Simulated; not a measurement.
Related calculations, starting from NaSrYWO6 (F-43m).

Symmetry: F-43m, No. 216, cubic system. Conventional cell: a = 8.344 Å, b = 8.344 Å, c = 8.344 Å, α = 90.00°, β = 90.00°, γ = 90.00°. Nearest to Na lie 12 O at 2.95 Å. Nearest to Sr lie 12 O at 2.95 Å. Nearest to Y lie 6 O at 2.23 Å. W has 6 O at 1.95 Å nearest. Nearest to O lie 1 W at 1.95 Å and 1 Y at 2.23 Å and 2 Sr at 2.95 Å and 2 Na at 2.95 Å. Farther neighbours and most contacts between anions are not listed.

```cif
data_structure
_symmetry_space_group_name_H-M 'P 1'
_symmetry_Int_Tables_number 1
_cell_length_a 5.9001
_cell_length_b 5.9001
_cell_length_c 5.9001
_cell_angle_alpha 60.000
_cell_angle_beta 60.000
_cell_angle_gamma 60.000
_cell_volume 145.23
loop_
_atom_site_label
_atom_site_type_symbol
_atom_site_fract_x
_atom_site_fract_y
_atom_site_fract_z
_atom_site_occupancy
Na1 Na 0.25000 0.25000 0.25000 1
Sr2 Sr 0.75000 0.75000 0.75000 1
Y3 Y 0.50000 0.50000 0.50000 1
W4 W 0.00000 0.00000 0.00000 1
O5 O 0.76667 0.23333 0.23333 1
O6 O 0.23333 0.76667 0.76667 1
O7 O 0.76667 0.76667 0.23333 1
O8 O 0.23333 0.23333 0.76667 1
O9 O 0.23333 0.76667 0.23333 1
O10 O 0.76667 0.23333 0.76667 1
```

The cell and positions are those that the Materials Project relaxed with its own functionals (PBE, PBE+U or r2SCAN), kept fixed. Spin-orbit coupling is left out unless a run names it.

Gaps on one mesh (4×4×4 mesh, 605 empty bands, screening to 150 eV, PAW set soft_1 files) as the start is changed. Program: an electronic-structure code.

```csv
run,U (eV),start gap (eV),G0W0 gap (eV)
PBE,0,2.453,3.775
"PBE+U(W-d,1)",1,2.482,3.747
"PBE+U(W-d,5)",5,2.627,3.618
```

Question: Fit the last column against U by a straight line and predict the withheld run, PBE+U(W-d,3) (U = 3). How good is the prediction?

Least squares: the means are x = 2 and y = 3.713 eV; Σ(x − x̄)(y − ȳ) = -0.4411 and Σ(x − x̄)² = 14, so the slope is -0.03151.

G0W0: 3.776 −0.0315 x eV, with an r.m.s. residual of 0.001 eV. It predicts 3.682 eV; the run gave 3.686 eV, a miss of +0.004 eV, 3 % of the range of the series. The prediction is good.

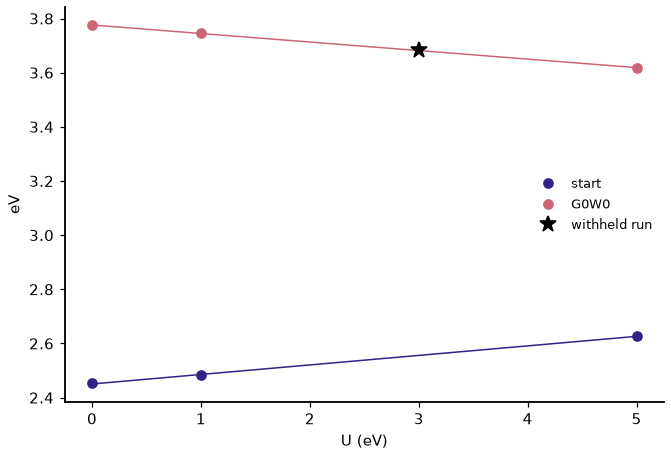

The fit and the withheld run.

The slopes are 0.035 (start) and -0.032 (G0W0) eV per unit.

Limits: not at the basis limit; no spin-orbit coupling.

Measured cost of this study's runs, whether or not they are used above (G0W0, NaSrYWO6, 10 atoms, k-mesh 4×4×4, cutoff 420 eV, 605 empty bands, screening cutoff 150 eV, contour deformation), all on 1 × NVIDIA H100 80GB HBM3 (shared by up to 6 runs) with 2 threads of AMD EPYC 7R13 (Zen 3), shared host:

| level | runs | wall time |
| --- | --- | --- |
| PBE | 1 | 21 s |
| PBE+U | 3 | 34 to 43 s each |

[Paths, hosts, dates, memory and timing lines, banners, echoed tables and standing remarks are left out of the program output.]

[Logs are printed without paths, hosts, clocks, repeated set-up lines and the standing remarks that a program may print on its own settings, such as how far it seeks lower states.]

[Runs of the session that timed out or met a known fault of the program may be left out.]

[Cells called generated may have been cut or substituted from an entry of the Crystallography Open Database or the Materials Project.]

[Hosts, paths, dates, database ids (printed as entryN), source tags and the programs' standing remarks are cut or masked in the printed files.]
